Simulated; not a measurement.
# Mode Grüneisen parameters of InAs

InAs, cubic, space group F4̄3m (No. 216); a = 6.087 Å. Phonons computed with PBEsol from force constants that density-functional perturbation theory gave on 4 × 4 × 4 wavevectors (a plane-wave cutoff of 420 eV and 12 × 12 × 12 k-points).

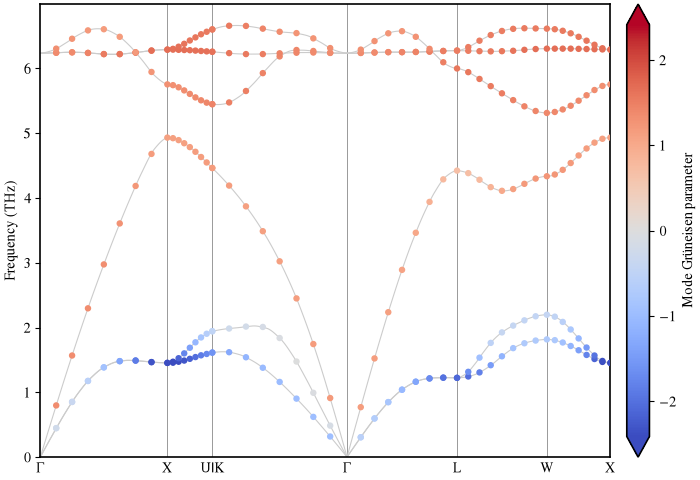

The Grüneisen parameter of a mode, −d ln ω / d ln V, tells how its frequency responds to a change of volume; here it comes from phonons at 98.5 and 101.5 % of the volume. Apart from Γ itself it runs on this path from −2.52 (at X, 1.45 THz) to 1.67 (at W, 6.30 THz). 33 % of the points are negative: these modes stiffen as the crystal expands, and where they dominate, at low temperature, they can make it contract on heating.

The run (DFPT phonons, PBEsol, InAs, 2 atoms, k-mesh 12×12×12, cutoff 420 eV, q-mesh 4×4×4) took 6.3 min on 4 threads of Arm Neoverse V1, shared host.
